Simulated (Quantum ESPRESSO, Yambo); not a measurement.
# MoSe2 (R3m): Bethe-Salpeter spectra with Yambo, part 3 of 4

How far does the k mesh set the exciton binding of MoSe2 (R3m)?

Quantum ESPRESSO 7.5 and Yambo 5.3.0; LDA and many-body steps on it, plane waves. Known limits of the many-body steps: not at the basis limit; no spin-orbit coupling; bindings not settled in the k mesh.

So far. Step 8 (Triplet (no exchange term)): The lowest triplet lies at 2.178 eV; without spin-orbit coupling triplets are dark, so no spectrum is read. Step 9 (Empty states on the mesh, 6×6×6 mesh, 46 bands): On this mesh the gap is 1.058 eV.

### 11. k mesh (6×6×6)

This step: Bethe-Salpeter equation on LDA with a scissors shift, plane waves, norm-conserving pseudopotentials.

File bse6.in:

```
optics
bss
bse
em1s
dipoles
rim_cut
RandQpts= 1000000
RandGvec= 1 RL
Chimod= "HARTREE"
BSKmod= "SEX"
BSEmod= "resonant"
BSSmod= "d"
BSENGexx= 20 Ry
BSENGBlk= 4 Ry
% BSEQptR
 1 | 1 |
%
% BSEBands
 28 | 35 |
%
% BEnRange
 0 | 4 | eV
%
% BDmRange
 0.1 | 0.1 | eV
%
BEnSteps= 81
% BLongDir
 1 | 0 | 0 |
%
% BndsRnXs
 23 | 46 |
%
NGsBlkXs= 4 Ry
% LongDrXs
 1 | 1 | 1 |
%
% KfnQP_E
 0.531 | 1.0 | 1.0 |
%
WRbsWF
FFTGvecs= 47 Ry
```

Started as:

```console
> OMP_NUM_THREADS=1 mpirun -n 4 yambo -F bse6.in -J bse6 -C bse6 > bse6.log
```

Output:

```text
 Yambo, version 5.3.0

 [02] CORE Variables Setup
 =========================

  [... cell, symmetries and grids as in the set-up ...]

  [02.05] Energies & Occupations
  ==============================

  [X] === General ===
  [X] Electronic Temperature                        :  0.000000  0.000000 [eV K]
  [X] Bosonic    Temperature                        :  0.000000  0.000000 [eV K]
  [X] Finite Temperature mode                       : no
  [X] El. density                                   :  0.94676E+24 [cm-3]
  [X] Fermi Level                                   :  11.75367 [eV]

  [X] === Gaps and Widths ===
  [X] Conduction Band Min                           :  1.058113 [eV]
  [X] Valence Band Max                              :  0.000000 [eV]
  [X] Filled Bands                                  :  31
  [X] Empty Bands                                   :   32   46
  [X] Direct Gap                                    :  1.405270 [eV]
  [X] Direct Gap localized at k                     :  25
  [X] Indirect Gap                                  :  1.058113 [eV]
  [X] Indirect Gap between kpts                     :   32   25
  [X] Last valence band width                       :  1.334838 [eV]
  [X] 1st conduction band width                     :  1.507104 [eV]

 [03] Transferred momenta grid and indexing
 ==========================================

 [BZ sampling] Q-grid is User defined and/or read from the database

 IBZ Q-points                                      :   32
 BZ  Q-points                                      :  216

 K/Q-points units:
 rlu = crystal or reduced units; cc = cartesian coordinates; iku = interal k-units

 Q [ 1]         [rlu]:  0.000000  0.000000  0.000000
 Q [ 2]         [rlu]:  0.20366E-16  0.27304E-16  0.16667
[...]
X matrix size                                    :   57
  X band range                                     :   23   46
  X e/h energy range                               : -1.000000 -1.000000 [eV]
  X Time ordering                                  : T
  X Hxc Kernel                                     : HARTREE
  X Drude frequency                                :  0.000000  0.000000
  X poles                                          :  100.0000 [o/o]
  RL vectors in the sum                            :  2381
  [r,Vnl] included                                 : yes
  Field direction                                  :  0.577350E-5  0.577350E-5  0.577350E-5
  BZ energy Double Grid                            : no
  BZ energy DbGd points                            : 0
  BZ Q point size factor                           : -1.000000
  X Optical Averaged directions                    : none

 [08] Bethe Salpeter Equation driver
 ===================================

  [08.01] Bethe Salpeter Equation @q1
  ===================================

   [08.01.01] Transition pre-analysis @q1
   ======================================

   [08.01.02] Transition Groups build-up @q1
   =========================================

   [BSK] Transition groups (total):   64
   [BSK] Size (resonant):   3456
   [BSK]         (total):   3456
   [BSK] N. of matrices :  1

   [08.01.03] Loading Dipoles @q1
   ==============================

   [08.01.04] Independent Particles properties @q1
   ===============================================

   ==========================================================

   [BSE] Exchange components :   709
   [BSE] Correlation components :    57   527

    [08.01.05.01] Screened interaction header I/O
    =============================================

    [08.01.05.02] Main kernel loop
    ==============================

    [08.01.05.03] Wave-Function Phases
    ==================================

    [BSE] WF phases found       :  61.29557 [o/o]

   [08.01.06] BSE solver(s) @q1
   ============================

   [08.01.07] Diago Solver @q1
   ===========================

 [11] Game Over & Game summary
```

Hardware: 4 MPI ranks of Arm Neoverse V1, shared host.

This step gave:

```
transitions in the window                                      : 3456
direct gap of the transition levels                            : 1.936 eV
lowest state                                                   : 1.619 eV
first strong exciton (over a fiftieth of the strongest listed) : 1.619 eV
binding of the lowest state below the direct gap               : 0.3173 eV
Coulomb term of one mesh cell                                  : 0.1324 eV
```

The lowest state lies at 1.619 eV, 0.317 eV under the direct gap.

The ε₂ has structure finer than the step of the table below, so its rows give means over 0.25 eV, whole bins alone (the curve runs from 0 to 4 eV). Peaks (eV: height): BSE 1.600: 17.0, 2.750: 34.0, 3.150: 34.0; no electron-hole interaction 1.950: 17.4, 3.450: 27.9.

Field along x; broadening 0.1 eV; transition window only. Limits: finite bands, cutoff and mesh; no spin-orbit coupling. ε₂ against photon energy; means over each step:

| photon energy (eV) | BSE | no electron-hole interaction |
| --- | --- | --- |
| 0.25 | 0.301 | 0.220 |
| 0.50 | 0.390 | 0.271 |
| 0.75 | 0.54 | 0.347 |
| 1.00 | 0.848 | 0.471 |
| 1.25 | 1.83 | 0.713 |
| 1.50 | 8.98 | 1.38 |
| 1.75 | 8.78 | 5.61 |
| 2.00 | 3.40 | 11.7 |
| 2.25 | 7.46 | 3.56 |
| 2.50 | 22.5 | 5.63 |
| 2.75 | 30.2 | 18.0 |
| 3.00 | 30.2 | 23.5 |
| 3.25 | 29.9 | 23.6 |
| 3.50 | 19.6 | 26.2 |
| 3.75 | 12.4 | 21.1 |

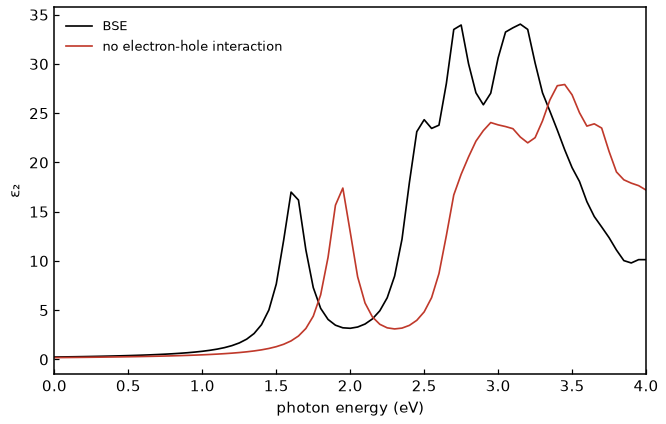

ε₂ against photon energy.

The window of bands is narrower than in the first exciton run, so this row is not like for like with it.

The program warns that the window of bands cuts a degenerate level, which breaks the symmetry of states and spectrum.

### 12. Triplet (no exchange term)

bse7.in, as its differences from bse6.in of step 11:

```diff
@@ -12,3 +12,3 @@
 BSSmod= "d"
-BSENGexx= 20 Ry
+BSENGexx= 1 RL
 BSENGBlk= 4 Ry
```

Started as:

```console
> OMP_NUM_THREADS=1 mpirun -n 4 yambo -F bse7.in -J bse7,bse6_W -C bse7 > bse7.log
```

Output:

```text
 Yambo, version 5.3.0

 [02] CORE Variables Setup
 =========================

  [... cell, symmetries and grids as in the set-up ...]

  [02.05] Energies & Occupations
  ==============================

  [X] === General ===
  [X] Electronic Temperature                        :  0.000000  0.000000 [eV K]
  [X] Bosonic    Temperature                        :  0.000000  0.000000 [eV K]
  [X] Finite Temperature mode                       : no
  [X] El. density                                   :  0.94676E+24 [cm-3]
[...]
[06] Dipoles
 ============

  [06.01] Setup: observables and procedures
  =========================================

  [WARNING] [r,Vnl^pseudo] included in position and velocity dipoles.

  [WARNING] In case H contains other non local terms, these are neglected

 [07] Static Dielectric Matrix
 =============================

    [08.01.05.02] Main kernel loop
    ==============================

    [08.01.05.03] Wave-Function Phases
    ==================================

    [BSE] WF phases found       :  61.29557 [o/o]

   [08.01.06] BSE solver(s) @q1
   ============================

   [08.01.07] Diago Solver @q1
   ===========================

 [11] Game Over & Game summary
```

The lowest triplet lies at 1.578 eV; without spin-orbit coupling triplets are dark, so no spectrum is read.

The program warns that the window of bands cuts a degenerate level, which breaks the symmetry of states and spectrum.

### 13. Empty states on the mesh, 8×8×8 mesh, 46 bands

This step: Quantum ESPRESSO 7.5; DFT, LDA, plane waves, norm-conserving pseudopotentials.

File pw.in:

```
&control
  calculation = 'nscf'
  prefix = 'x'
  outdir = 'o'
  pseudo_dir = 'pseudo'
/
&system
  ibrav = 0
  nat = 3
  ntyp = 2
  ecutwfc = 104.0
  nbnd = 46
  force_symmorphic = .true.
/
&electrons
  conv_thr = 1e-9
  electron_maxstep = 80
  diago_full_acc = .true.
  diago_thr_init = 5e-6
/
ATOMIC_SPECIES
  Mo 95.95 Mo.upf
  Se 78.971 Se.upf
CELL_PARAMETERS angstrom
  1.6600684646 0.9584409749 6.8597863850
  -1.6600684646 0.9584409749 6.8597863850
  0.0000000000 -1.9168819498 6.8597863850
ATOMIC_POSITIONS crystal
  Mo 0.6667859735 0.6667859735 0.6667859735
  Se 0.4129305209 0.4129305209 0.4129305209
  Se 0.2539505056 0.2539505056 0.2539505056
K_POINTS automatic
  8 8 8 0 0 0
```

Started as:

```console
> OMP_NUM_THREADS=1 mpirun -n 4 pw.x -nk 4 -in pw.in > pw.out
```

Output:

```text
[banner, memory and clock lines left out]
Program PWSCF v.7.5 starts

     Atomic positions and unit cell read from directory:
     o/x.save/

     Message from routine setup:
     using ibrav=0 with symmetry is DISCOURAGED, use correct ibrav instead

     G-vector sticks info

     bravais-lattice index     =            0
     lattice parameter (alat)  =      13.4597  a.u.
     unit-cell volume          =     441.9263 (a.u.)^3
     number of atoms/cell      =            3
     number of atomic types    =            2
     number of electrons       =        62.00
[...]
23.1266  24.0364  24.3912  25.2486  27.3725  27.5812

          k = 0.0000-0.6193 0.0865 (  7919 PWs)   bands (ev):

  -195.2522-195.2513-135.3204-135.3204-135.3197-135.3197-135.2677-135.2663
[...]
6.4528   7.6894   8.2292   9.2282   9.9153  10.4869  10.6419  13.0789
    13.7634  14.3300  15.0696  18.3400  19.8014  20.2890  21.0168  22.4748
    24.1060  24.4093  24.9068  24.9378  26.3974  26.4901

          k = 0.0000-0.9289 0.1298 (  7924 PWs)   bands (ev):

     [... further k-points ...]

     highest occupied, lowest unoccupied level (ev):    11.7537   12.9076

     XML data file, pseudopotentials, collected wavefunctions
```

Elapsed: 1.8 min, on 4 MPI ranks; peak memory 0.5 GiB.

Numbers from this step:

| Property | Result |
| --- | --- |
| gap | 1.154 eV |
| k of the valence top | -0.5, -0.5, -0.5 |
| k of the conduction bottom | 0, 0.125, -0.25 |
| least direct gap | 1.665 eV |
| k points computed | 65 |
| lowest point of the top converged band, above the valence top | 14.29 eV |

On this mesh the gap is 1.154 eV.

### 14. Conversion and set-up

This step: Yambo 5.3.0; conversion and set-up on LDA, plane waves, norm-conserving pseudopotentials.

Started as:

```console
> (cd o/x.save; p2y > p2y.log; mv SAVE ../..); yambo > setup.log
```

Output:

```text
 Yambo, version 5.3.0

 [02] CORE Variables Setup
 =========================

  [02.01] Unit cells
  ==================

  Cell kind             :  Unknown
  Atoms in the cell     :  Mo  Se
  number of Mo atoms    :  1
  number of Se atoms    :  2

  List of atomic masses
  Mass of Mo    :  95.95000
  Mass of Se    :  78.97100

  List of atomic coordinates    : [cc]
  Mo1       : -0.13115E-15 -0.13491E-15   25.931      order 1
  Se1       :  0.44414E-16 -0.81449E-16   16.059      order 2
  Se2       : -0.34427E-16 -0.42040E-17   9.8760      order 3

[...]
Q [ 1]         [rlu]:  0.000000  0.000000  0.000000
 Q [ 2]         [rlu]:  0.83353E-17  0.13964E-17  0.12500
 Q [ 3]         [rlu]:  0.44864E-16  0.44864E-16  0.25000
[...]
Q [ 8]         [rlu]:  0.30712E-16  0.12500      0.37500
 Q [ 9]         [rlu]: -0.16094E-15  0.12500      0.50000
 Q [10]         [rlu]: -0.46179E-16  0.12500     -0.37500
     [... 38 further rows ...]
 Q [49]         [rlu]:  0.250000  0.250000  0.500000
 Q [50]         [rlu]:  0.250000  0.250000  0.625000

 Remaining 15 points informations can be written running with -fatlog

  [03.01] X indexes
  =================

   [03.01.01] Sigma indexes
   ========================

 [06] Game Over & Game summary
```

### 15. k mesh (8×8×8)

This step: Bethe-Salpeter equation on LDA with a scissors shift, plane waves, norm-conserving pseudopotentials.

bse9.in, as its differences from bse7.in of step 12:

```diff
@@ -12,3 +12,3 @@
 BSSmod= "d"
-BSENGexx= 1 RL
+BSENGexx= 20 Ry
 BSENGBlk= 4 Ry
@@ -18,3 +18,3 @@
 % BSEBands
- 28 | 35 |
+ 29 | 33 |
 %
```

Started as:

```console
> OMP_NUM_THREADS=1 mpirun -n 4 yambo -F bse9.in -J bse9 -C bse9 > bse9.log
```

Output:

```text
 Yambo, version 5.3.0

 [02] CORE Variables Setup
 =========================

  [... cell, symmetries and grids as in the set-up ...]

  [02.05] Energies & Occupations
  ==============================

  [X] === General ===
  [X] Electronic Temperature                        :  0.000000  0.000000 [eV K]
  [X] Bosonic    Temperature                        :  0.000000  0.000000 [eV K]
  [X] Finite Temperature mode                       : no
  [X] El. density                                   :  0.94676E+24 [cm-3]
[...]
[08.01.04] Independent Particles properties @q1
   ===============================================

   ==========================================================

   [BSE] Exchange components :   709
   [BSE] Correlation components :    57   527

    [08.01.05.01] Screened interaction header I/O
    =============================================

    [08.01.05.02] Main kernel loop
    ==============================

    [08.01.05.03] Wave-Function Phases
    ==================================

    [BSE] WF phases found       :  74.79487 [o/o]

   [08.01.06] BSE solver(s) @q1
   ============================

   [08.01.07] Diago Solver @q1
   ===========================

 [11] Game Over & Game summary
```

Numbers from this step:

- transitions in the window: 3072
- direct gap of the transition levels: 2.196 eV
- lowest state: 1.919 eV
- first strong exciton (over a fiftieth of the strongest listed): 1.919 eV
- binding of the lowest state below the direct gap: 0.2775 eV
- Coulomb term of one mesh cell: 0.1023 eV

The lowest state lies at 1.919 eV, 0.277 eV under the direct gap.

The window of bands is narrower than in the first exciton run, so this row is not like for like with it.

The program warns that the window of bands cuts a degenerate level, which breaks the symmetry of states and spectrum.

### 16. Triplet (no exchange term)

bse10.in, as its differences from bse9.in of step 15:

```diff
@@ -12,3 +12,3 @@
 BSSmod= "d"
-BSENGexx= 20 Ry
+BSENGexx= 1 RL
 BSENGBlk= 4 Ry
```

Started as:

```console
> OMP_NUM_THREADS=1 mpirun -n 4 yambo -F bse10.in -J bse10,bse9_W -C bse10 > bse10.log
```

Output:

```text
 Yambo, version 5.3.0

 [02] CORE Variables Setup
 =========================

  [... cell, symmetries and grids as in the set-up ...]

  [02.05] Energies & Occupations
  ==============================

  [X] === General ===
  [X] Electronic Temperature                        :  0.000000  0.000000 [eV K]
  [X] Bosonic    Temperature                        :  0.000000  0.000000 [eV K]
  [X] Finite Temperature mode                       : no
  [X] El. density                                   :  0.94676E+24 [cm-3]
[...]
[06] Dipoles
 ============

  [06.01] Setup: observables and procedures
  =========================================

  [WARNING] [r,Vnl^pseudo] included in position and velocity dipoles.

  [WARNING] In case H contains other non local terms, these are neglected

 [07] Static Dielectric Matrix
 =============================

    [08.01.05.02] Main kernel loop
    ==============================

    [08.01.05.03] Wave-Function Phases
    ==================================

    [BSE] WF phases found       :  74.79487 [o/o]

   [08.01.06] BSE solver(s) @q1
   ============================

   [08.01.07] Diago Solver @q1
   ===========================

 [11] Game Over & Game summary
```

The lowest triplet lies at 1.860 eV; without spin-orbit coupling triplets are dark, so no spectrum is read.

The program warns that the window of bands cuts a degenerate level, which breaks the symmetry of states and spectrum.

### 17. Empty states on the mesh, 10×10×10 mesh, 46 bands

This step: Quantum ESPRESSO 7.5; DFT, LDA, plane waves, norm-conserving pseudopotentials.

pw.in: that of step 13 with these lines changed.

```diff
@@ -32,2 +32,2 @@
 K_POINTS automatic
-  8 8 8 0 0 0
+  10 10 10 0 0 0
```

Started as:

```console
> OMP_NUM_THREADS=1 mpirun -n 4 pw.x -nk 4 -in pw.in > pw.out
```

Output:

```text
[banner, memory and clock lines left out]
Program PWSCF v.7.5 starts

     Atomic positions and unit cell read from directory:
     o/x.save/

     Message from routine setup:
     using ibrav=0 with symmetry is DISCOURAGED, use correct ibrav instead

     G-vector sticks info

     bravais-lattice index     =            0
     lattice parameter (alat)  =      13.4597  a.u.
     unit-cell volume          =     441.9263 (a.u.)^3
     number of atoms/cell      =            3
     number of atomic types    =            2
     number of electrons       =        62.00
[...]
3        Se     tau(   3) = (  -0.0000000  -0.0000000   0.7337427  )

     number of k points=   116

     Number of k-points >= 100: set verbosity='high' to print them.

     Dense  grid:    63355 G-vectors     FFT dimensions: (  90,  90,  90)

     The potential is recalculated from file :
     o/x.save/charge-density

     Starting wfcs are   36 randomized atomic wfcs +   10 random wfcs

     Band Structure Calculation

     End of band structure calculation

     Number of k-points >= 100: set verbosity='high' to print the bands.

     highest occupied, lowest unoccupied level (ev):    11.7537   12.8481

     XML data file, pseudopotentials, collected wavefunctions
```

Run time: 2.9 min. Hardware: 4 MPI ranks; peak memory 0.5 GiB; 12 min of CPU time.

Numbers from this step:

```
gap                                                           : 1.094 eV
k of the valence top                                          : -0.5, -0.5, -0.5
k of the conduction bottom                                    : 0, 0.2, -0.2
least direct gap                                              : 1.610 eV
k points computed                                             : 116
lowest point of the top converged band, above the valence top : 14.26 eV
```

On this mesh the gap is 1.094 eV.

### 18. Conversion and set-up

This step: Yambo 5.3.0; conversion and set-up on LDA, plane waves, norm-conserving pseudopotentials.

Started as:

```console
> (cd o/x.save; p2y > p2y.log; mv SAVE ../..); yambo > setup.log
```

Output:

```text
 Yambo, version 5.3.0

 [02] CORE Variables Setup
 =========================

  [02.01] Unit cells
  ==================

  Cell kind             :  Unknown
  Atoms in the cell     :  Mo  Se
  number of Mo atoms    :  1
  number of Se atoms    :  2

  List of atomic masses
  Mass of Mo    :  95.95000
  Mass of Se    :  78.97100

  List of atomic coordinates    : [cc]
  Mo1       : -0.13115E-15 -0.13491E-15   25.931      order 1
  Se1       :  0.44414E-16 -0.81449E-16   16.059      order 2
  Se2       : -0.34427E-16 -0.42040E-17   9.8760      order 3

[...]
BZ  Q-points                                      :  1000

 K/Q-points units:
 rlu = crystal or reduced units; cc = cartesian coordinates; iku = interal k-units

 Q [  1]        [rlu]:  0.000000  0.000000  0.000000
 Q [  2]        [rlu]:  0.23716E-16  0.23716E-16  0.10000
 Q [  3]        [rlu]:  0.46994E-16  0.33116E-16  0.20000
[...]
[... 38 further rows ...]
 Q [ 49]        [rlu]:  0.100000  0.300000  0.300000
 Q [ 50]        [rlu]:  0.100000  0.300000  0.400000

 Remaining 66 points informations can be written running with -fatlog

  [03.01] X indexes
  =================

   [03.01.01] Sigma indexes
   ========================

 [06] Game Over & Game summary
```

(Continued in part 4 of 4.)

[Paths, hosts, dates, memory and timing lines, banners, echoed tables and standing remarks are left out of the program output.]

[Logs are printed without paths, hosts, clocks, repeated set-up lines and the standing remarks that a program may print on its own settings, such as how far it seeks lower states.]

[Runs of the session that timed out or met a known fault of the program may be left out.]

[Hosts, paths, dates, database ids (printed as entryN), source tags and the programs' standing remarks are cut or masked in the printed files.]
